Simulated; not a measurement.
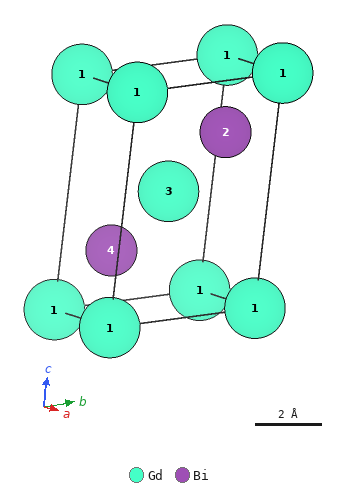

Fig. 1: The input geometry (spheres-only view of the reduced cell, seen slightly off an axis; atoms are numbered from 1 in the order of the input).

**Single-point calculation, with input and output: GdBi**

System: GdBi (4 atoms in the cell).
Method: DFT PBE, scalar-relativistic, plane waves, PAW, spin-polarised.

The structure derives from a Materials Project entry. Figures and captions count atoms from 1; the log counts them from 0 in places.

## The input
```yaml
crystal:
  lattice:
    - [-3.2020416661, -3.2020416661, 6.4040833322]
    - [-6.4040833322, -3.2020416661, 3.2020416661]
    - [-3.2020416661, -6.4040833322, 3.2020416661]
  atoms:
    - { symbol: Gd, position: [0.0, 0.0, 0.0], spin: 7.0 }
    - { symbol: Bi, position: [1.25, -0.75, -0.75] }
    - { symbol: Gd, position: [0.5, 0.5, 0.5], spin: -7.0 }
    - { symbol: Bi, position: [1.75, -0.25, -0.25] }
basis:
  ecutwfc: 420
  ecutrho_ratio: 4
kpoints:
  mp_grid: { grid: [8, 8, 8] }
hamiltonian:
  xc: pbe
scf:
  occupations: { method: gaussian, width: 0.05 }
  lower_state_search: "off"
output:
  forces: true
  stress: true
  eigenvalues: true
  populations: true
magnetization:
  spin_polarized: true
```

Launch command:
```bash
dft run input.yaml --threads 4 --pin off --max-ram 10240MiB --backend cpu --events-out ev --progress --plain --runs-dir out
```

## The program's output
```
basis.fft_grid_basis auto: the FFT boxes are laid along the combinations [[1, 0, -1], [0, 1, -1], [0, 0, 1]] of the cell's own vectors, 4.528, 4.528 and 7.843 Å long. The dense box has 32×32×54 points. Along the cell's own vectors, as sized, it would have 54×54×54, 2.85 times as many. Of the 12 symmetry operations that the crystal satisfies within crystal.symmetry.tolerance (time reversal apart; of a slab, those that keep its plane) the dense box along the cell's own vectors carries 12, and the one as laid loses 8 of those. basis.fft_grid_basis: typed keeps the cell's own vectors: state it where this run's energies or levels are differenced outside the engine with another run's, or held beside a run that keeps those vectors.
Gd: projections on atomic orbitals take those of the free atom [Kr 4d10] 4f7 5s2 5p6 5d1 6s2, of charge +0.00 (hamiltonian.pseudopotentials.projection_atoms); the dataset's partial waves leave at most 2.5e-4 of an orbital's norm unspanned inside its sphere
Engine: dft, x86_64-unknown-linux-gnu
Pseudopotentials: kind: paw
Pseudopotential: Gd, paw, valence charge 18, recommended cutoff 420 eV (normal), Gd.paw
Pseudopotential: Bi, paw, valence charge 15, recommended cutoff 420 eV (normal), Bi.paw
Functional definition: PBE
  parameter kappa = 0.804
  parameter beta = 0.06672455060314922
  exchange = pbe_x(kappa = kappa, mu = beta*pi^2/3)
  correlation = pbe_c(beta = beta)
Crystal: 4 atoms, lattice volume = 131.323 Å³
Basis set: ecut = 420 eV, 2503 PW (Γ), FFT grids on a1−a3, a2−a3, a3, exchange–correlation on 64×64×108 points (8 copies of the dense FFT grid, shifted against one another)
Bands: 48, of which v1, the nominal top of the filled ones, is band 33 counted from 1 (32 counted from 0)
Symmetry: 12 space group operations
Space group: R-3m (ITA 166), of the structure as read, at distance tolerance 5.1e-5 Å
Magnetic group: BNS 166.102 (UNI 1332), of the structure as read, at distance tolerance 5.1e-5 Å
k-points: 65 of 512
Non-local potential: Gd, projectors of the file, l = 0: 3, l = 1: 2, l = 2: 2, l = 3: 3
Non-local potential: Bi, projectors of the file, l = 0: 2, l = 1: 2, l = 2: 2, l = 3: 2
PAW form: soft (Blöchl's): semilocal exchange-correlation on the pseudo side does not see the compensation charge
PAW one-centre angular grid: Gd, 590 points (default); XC on 64 Gauss nodes
PAW one-centre angular grid: Bi, 590 points (default); XC on 64 Gauss nodes
Initial density: superposition of atomic densities (chi_scale 0.1, normalization cell, long waves kept (reshape's long-wave potential 0.00 eV rms))
Starting moments: Σ|m| = 14 μB on 2 of 4 sites
Starting magnetic order: antiferromagnet; a translation exchanges its spin sublattices: spin-degenerate at every k-point
Initial wavefunctions: pseudopotential atomic-orbital guess
Functional: x = pbe(κ = 0.804, μ = 0.2195149727645171), c = pbe(β = 0.06672455060314922)
SCF iter   1: F=—  HF=-43459.486686 eV  |F-HF|=—  |Δ(HF+E_count)|=         —  Δρ=1.66e-1 (↑1.66e-1 ↓1.66e-1)  dr2=1.37e2  dr2_m=6.10e0  M=0.000 μB ∫|m|=8.841 μB  β_m=0.06  ethr=3.10e-3  ⟨swp⟩=5.7  Hψ=10803  notcnv=0  defer=4
Mixer restart at iter 1: flushing history
preconditioner: auto → Kerker (q_TF=auto, 2.433 Å⁻¹)  [metal: Δε(μ)=0.001 eV  Ē_g=13.779 eV  σ=0.050 eV  W_gap=0.01  n_scr=28 (ndim 8)  ℏωp=25.5 eV  f_vac=0.000  D(μ)=85.91/eV (n_scr^D=2868)]
spin=Collinear: Kerker preconditioning applied to the charge; magnetization (m = ρ↑ − ρ↓) channel mixes plain (no charge-response kernel on spin).
SCF iter   2: F=—  HF=-43456.872826 eV  |F-HF|=—  |Δ(HF+E_count)|=    2.61e0  Δρ=1.77e-1 (↑1.77e-1 ↓1.77e-1)  dr2=1.98e0  dr2_m=3.74e1  M=0.000 μB ∫|m|=14.855 μB  β_m=0.18  ethr=3.10e-3  ⟨swp⟩=4.4  Hψ=6961  notcnv=0  defer=388
Mixer restart at iter 2: flushing history
SCF iter   3: F=—  HF=-43456.450267 eV  |F-HF|=—  |Δ(HF+E_count)|=   4.23e-1  Δρ=1.45e-1 (↑1.45e-1 ↓1.45e-1)  dr2=1.67e0  dr2_m=2.48e1  M=0.000 μB ∫|m|=14.643 μB  β_m=0.37  ethr=3.00e-3  ⟨swp⟩=2.0  Hψ=4114  notcnv=0  defer=365
Mixer restart at iter 3: flushing history
SCF iter   4: F=—  HF=-43455.382933 eV  |F-HF|=—  |Δ(HF+E_count)|=    1.07e0  Δρ=9.26e-2 (↑9.26e-2 ↓9.26e-2)  dr2=1.41e0  dr2_m=1.01e1  M=0.000 μB ∫|m|=14.330 μB  β_m=0.98  ethr=2.53e-3  ⟨swp⟩=2.0  Hψ=5310  notcnv=0  defer=382
Mixer restart at iter 4: flushing history
SCF iter   5: F=—  HF=-43453.156377 eV  |F-HF|=—  |Δ(HF+E_count)|=    2.23e0  Δρ=1.48e-2 (↑1.48e-2 ↓1.48e-2)  dr2=6.77e-1  dr2_m=1.26e-1  M=0.000 μB ∫|m|=14.075 μB  β_m=0.30  ethr=2.14e-3  ⟨swp⟩=2.9  Hψ=6752  notcnv=0  defer=204
Mixer restart at iter 5: flushing history
spin-set hold released at iteration 5 (site moments contracting): the magnetisation degrees of freedom join the quasi-Newton model from the next iteration; the mixer history was flushed
SCF iter   6: F=—  HF=-43457.395217 eV  |F-HF|=—  |Δ(HF+E_count)|=    4.24e0  Δρ=1.51e-2 (↑1.51e-2 ↓1.51e-2)  dr2=3.43e-1  dr2_m=1.63e-1  M=0.000 μB ∫|m|=14.241 μB  β_m=0.65  ethr=1.03e-3  ⟨swp⟩=2.0  Hψ=5747  notcnv=0  defer=204
SCF iter   7: F=—  HF=-43461.967338 eV  |F-HF|=—  |Δ(HF+E_count)|=    4.57e0  Δρ=4.30e-2 (↑4.30e-2 ↓4.30e-2)  dr2=5.59e0  dr2_m=9.49e-1  M=0.000 μB ∫|m|=13.247 μB  β_m=0.45  ethr=5.19e-4  ⟨swp⟩=4.1  Hψ=8299  notcnv=0  defer=236
SCF iter   8: F=—  HF=-43461.302803 eV  |F-HF|=—  |Δ(HF+E_count)|=   6.65e-1  Δρ=6.67e-3 (↑6.67e-3 ↓6.67e-3)  dr2=1.74e-1  dr2_m=1.69e-2  M=0.000 μB ∫|m|=14.338 μB  β_m=0.49  ethr=5.19e-4  ⟨swp⟩=4.6  Hψ=7693  notcnv=0  defer=189
SCF iter   9: F=—  HF=-43461.291169 eV  |F-HF|=—  |Δ(HF+E_count)|=   1.16e-2  Δρ=4.86e-3 (↑4.86e-3 ↓4.86e-3)  dr2=9.21e-2  dr2_m=8.82e-3  M=0.000 μB ∫|m|=14.318 μB  β_m=0.57  ethr=2.64e-4  ⟨swp⟩=2.0  Hψ=4149  notcnv=0  defer=226
SCF iter  10: F=—  HF=-43461.275635 eV  |F-HF|=—  |Δ(HF+E_count)|=   1.55e-2  Δρ=1.93e-3 (↑1.93e-3 ↓1.93e-3)  dr2=1.32e-2  dr2_m=2.01e-3  M=0.000 μB ∫|m|=14.268 μB  β_m=0.58  ethr=1.40e-4  ⟨swp⟩=2.1  Hψ=3357  notcnv=0  defer=232
SCF iter  11: F=—  HF=-43461.273113 eV  |F-HF|=—  |Δ(HF+E_count)|=   2.52e-3  Δρ=2.10e-4 (↑2.10e-4 ↓2.10e-4)  dr2=9.27e-5  dr2_m=2.07e-5  M=0.000 μB ∫|m|=14.230 μB  β_m=0.66  ethr=1.99e-5  ⟨swp⟩=2.9  Hψ=4940  notcnv=0  defer=232
SCF iter  12: F=—  HF=-43461.273367 eV  |F-HF|=—  |Δ(HF+E_count)|=   2.54e-4  Δρ=2.75e-4 (↑2.75e-4 ↓2.75e-4)  dr2=2.16e-4  dr2_m=3.60e-5  M=0.000 μB ∫|m|=14.221 μB  β_m=0.82  ethr=1.40e-7  ⟨swp⟩=2.0  Hψ=5780  notcnv=0  defer=453
SCF iter  13: F=—  HF=-43461.273346 eV  |F-HF|=—  |Δ(HF+E_count)|=   2.07e-5  Δρ=1.10e-4 (↑1.10e-4 ↓1.10e-4)  dr2=3.46e-5  dr2_m=8.14e-6  M=0.000 μB ∫|m|=14.222 μB  β_m=0.84  ethr=1.40e-7  ⟨swp⟩=2.0  Hψ=3397  notcnv=0  defer=453
SCF iter  14: F=—  HF=-43461.273340 eV  |F-HF|=—  |Δ(HF+E_count)|=   5.98e-6  Δρ=2.42e-5 (↑2.42e-5 ↓2.42e-5)  dr2=1.20e-6  dr2_m=5.59e-7  M=0.000 μB ∫|m|=14.224 μB  β_m=0.92  ethr=5.25e-8  ⟨swp⟩=2.0  Hψ=3250  notcnv=0  defer=453
SCF iter  15: F=-43461.273340 eV  HF=-43461.273340 eV  |F-HF|=1.56e-9  |Δ(HF+E_count)|=   6.15e-8  Δρ=1.90e-6 (↑1.90e-6 ↓1.90e-6)  dr2=2.19e-8  dr2_m=2.55e-10  M=0.000 μB ∫|m|=14.224 μB  ethr=1.52e-10  ⟨swp⟩=12.4  Hψ=17422  notcnv=0
SCF 1 converged in 15 iterations: F = -43461.273340 eV  dr2 = 2.19e-8
  greatest PAW one-centre occupation: 0.999 electrons in one spin orbital (limit 2), on the Gd atom at site 2 (counted from 0), in its partial waves of l = 0
```

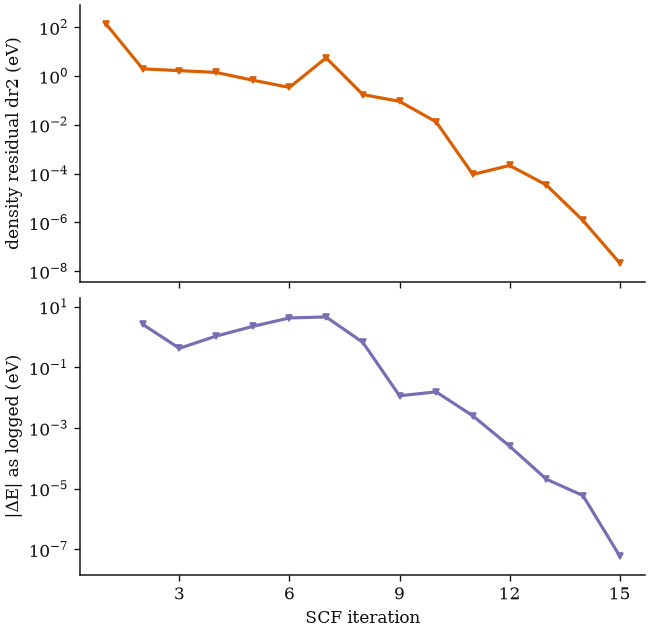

Fig. 2: Convergence of the self-consistent field: density residual dr2 and size of the energy change against the SCF iteration. The residual falls unevenly and jumps up by a factor of two or more 2 times on the way down.

```
SCF converged after 15 iterations
Magnetization: 0.0000 μB (33.0000 up, 33.0000 down)
Absolute magnetization: 14.2239 μB (∫|ρ↑−ρ↓|, with the PAW one-centre terms)
Spin contamination: 7.0136 ħ² per cell (⟨S²⟩ above its minimum at these occupations)
Per-site moments (μB) at R_I (Å): [(6.958668642735196, 1.32084218726625), (1.1213791093111231e-15, 1.32084218726625), (-6.958668642735196, 1.32084218726625), (-1.0521581157089306e-15, 1.32084218726625)]
Free energy (F): -43461.273340 eV
Harris-Foulkes:  -43461.273340 eV  (|F-HF|=1.56e-9)
Internal energy: -43461.272582 eV  (E = F + TS)
E sigma→0 (E₀):  -43461.272961 eV
Entropy (-TS):   -0.000759 eV (-0.190 meV/atom)
Fermi energy:    11.226429 eV
--- Per-component energies (eV) ---
  E_band       = -256.674087
  E_kinetic    = 1409.279714
  E_local      = -7392.372562  (includes V_loc(G=0)·N_el)
  E_nonlocal   = 1699.379376
  E_hartree    = 2801.642335
  E_xc         = -766.517300
  E_vxc        = -791.702523  (∫ρ·V_xc dr)
  E_paw        = -34229.834164  (= ΣΔE_a)
  E_vpaw       = -784.538416  (= ΣTr[D̂ρ^β])
  E_aug_tail   = -0.000879  (compensation charges beyond the density's cutoff)
  E_ewald      = -6982.849102
  E_smearing   = -0.000759  (= −TS)
  E_closure    = -0.000000  (closes the sum)
  Σ components = -43461.273340   (vs F -43461.273340, Δ=0.00e0)
--- Forces (eV/Å), atoms counted from 1 ---
  atom   1  Gd     0.00000000    -0.00000000    -0.00000000
  atom   2  Bi     0.00000000     0.00000000    -0.00000000
  atom   3  Gd    -0.00000000    -0.00000000     0.00000000
  atom   4  Bi    -0.00000000    -0.00000000     0.00000000
  max |Σ_I F_I| component: 4.04e-28 eV/Å
--- Stress (GPa, compression-positive) ---
        0.093302       0.013894      -0.013894
        0.013894       0.093302      -0.013894
       -0.013894      -0.013894       0.093302
  P = ⅓ Tr σ = 0.0933 GPa (0.933 kbar)
--- Band table (eV; the first three rows and the last of 130) ---
  k-point 0 ↑: bands = ["-34.0823", "-31.0169", "-11.5449", "-11.5449", "-11.5398", "-10.5977", "-10.5977", "-10.5703", "-10.5703", "-10.5462", "-10.5462", "-10.5462", "-10.5404", "-10.5374", "-10.5374", "-9.2971", "-9.1859", "-9.1859", "0.3426", "1.3894", "6.5166", "6.5396", "6.5396", "6.5431", "6.5431", "6.5537", "6.5550", "7.3395", "9.6486", "9.6486", "11.3190", "11.3478", "11.3478", "11.6533", "11.7158", "11.7158", "11.7591", "12.5085", "12.5085", "12.5189", "12.6704", "12.6759", "12.6759", "13.2865", "13.2865", "13.6507", "14.3385", "14.3385"]
  k-point 1 ↑: bands = ["-34.0821", "-31.0166", "-11.5473", "-11.5466", "-11.5431", "-10.6158", "-10.6092", "-10.5628", "-10.5627", "-10.5461", "-10.5414", "-10.5404", "-10.5379", "-10.5365", "-10.5343", "-9.2862", "-9.2072", "-9.1890", "0.4602", "1.3613", "6.5183", "6.5360", "6.5398", "6.5419", "6.5445", "6.5512", "6.5545", "7.5550", "9.5655", "9.7048", "10.5262", "11.1216", "11.1766", "11.6539", "11.7078", "11.7130", "11.7496", "11.8455", "11.9584", "12.0217", "12.4978", "13.0817", "13.0819", "13.7640", "13.9571", "14.1029", "14.2752", "14.3605"]
  k-point 2 ↑: bands = ["-34.0815", "-31.0157", "-11.5591", "-11.5506", "-11.5470", "-10.6251", "-10.6036", "-10.5799", "-10.5525", "-10.5461", "-10.5424", "-10.5357", "-10.5354", "-10.5290", "-10.5286", "-9.2708", "-9.2471", "-9.1964", "0.7530", "1.3129", "6.5223", "6.5291", "6.5380", "6.5421", "6.5438", "6.5506", "6.5589", "8.0689", "9.1485", "9.3149", "9.8298", "10.5244", "10.7430", "11.6327", "11.6944", "11.7047", "11.7254", "11.7315", "11.7461", "11.8355", "12.4490", "13.4722", "13.5097", "13.5627", "14.1483", "14.4353", "14.9533", "14.9909"]
  k-point 64 ↓: bands = ["-34.0823", "-31.0169", "-11.5433", "-11.5433", "-11.5384", "-10.6416", "-10.6416", "-10.5503", "-10.5443", "-10.5443", "-10.5424", "-10.5424", "-10.5370", "-10.5237", "-10.5237", "-9.2996", "-9.1873", "-9.1873", "0.8122", "0.8131", "6.5162", "6.5251", "6.5387", "6.5387", "6.5416", "6.5416", "6.5550", "8.8259", "9.1284", "10.1978", "10.1978", "10.5866", "10.5866", "11.5817", "11.6955", "11.6955", "11.7473", "11.7591", "11.7819", "11.7819", "12.9244", "12.9721", "12.9721", "13.2772", "13.6570", "13.6570", "15.8287", "15.8287"]
--- Löwdin populations: 4 sites ---
  site symbol       q [e]    m [muB]
     0     Gd     17.5252     7.0695
     1     Bi     15.4326    -0.0000
     2     Gd     17.5252    -7.0695
     3     Bi     15.4326    -0.0000
  spilling = 0.001277 (of n_electrons = 66.000000)
```

## File populations.tsv
```
# site	symbol	l	j	q_up	q_dn
# orbitals = lowdin
# n_electrons = 66.000000
# spilling = 0.001277
# projection_atom_Gd: [Kr 4d10] 4f7 5s2 5p6 5d1 6s2
0	Gd	0_5S	-	0.988606	0.990874
0	Gd	0_6S	-	0.240771	0.213123
0	Gd	1_5P	-	2.994093	2.989218
0	Gd	2_5D	-	1.076848	0.871922
0	Gd	3_4F	-	6.997041	0.162731
1	Bi	0_6S	-	0.834707	0.834707
1	Bi	1_6P	-	1.887825	1.887825
1	Bi	2_5D	-	4.993779	4.993779
2	Gd	0_5S	-	0.990874	0.988606
2	Gd	0_6S	-	0.213123	0.240771
2	Gd	1_5P	-	2.989218	2.994093
2	Gd	2_5D	-	0.871922	1.076848
2	Gd	3_4F	-	0.162731	6.997041
3	Bi	0_6S	-	0.834707	0.834707
3	Bi	1_6P	-	1.887825	1.887825
3	Bi	2_5D	-	4.993779	4.993779
```

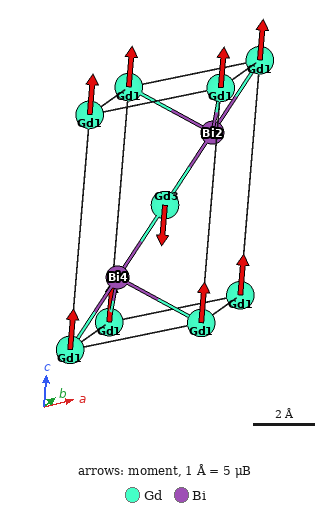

Fig. 3: Magnetic moments of the sites as red arrows (ball-and-stick view of the reduced cell, seen slightly off an axis; atoms are numbered from 1 in the order of the input); small moments hardly show. The run is collinear, so the axis drawn is arbitrary. Site moments: Gd1 (6.96 μB); Gd3 (−6.96 μB). They are counted near the atoms and needn't add up to the moment of the cell.

## Results in brief

| quantity | value |
| --- | --- |
| outcome | converged |
| space group (tolerance 0.01 Å) | Fm-3m (225) |
| electrons treated | 66 |
| free energy | −43461.2733 eV |
| Fermi energy | 11.226 eV |
| gap on the k-point mesh | none (metallic) |
| net moment of the cell | 0.00 μB |
| integrated absolute moment | 14.22 μB |
| pressure | 0.09 GPa |
| largest force (length of the vector) | under 0.001 eV/Å |
| hardware | 4 threads of Intel Xeon @ 2.50GHz (Skylake/Cascade Lake), 256 GiB of memory available, shared host |
| wall time | 22 s (CPU time 82 s) |
| peak memory | 0.88 GiB |

## Remarks

Spin–orbit coupling is left out, which matters for Bi.
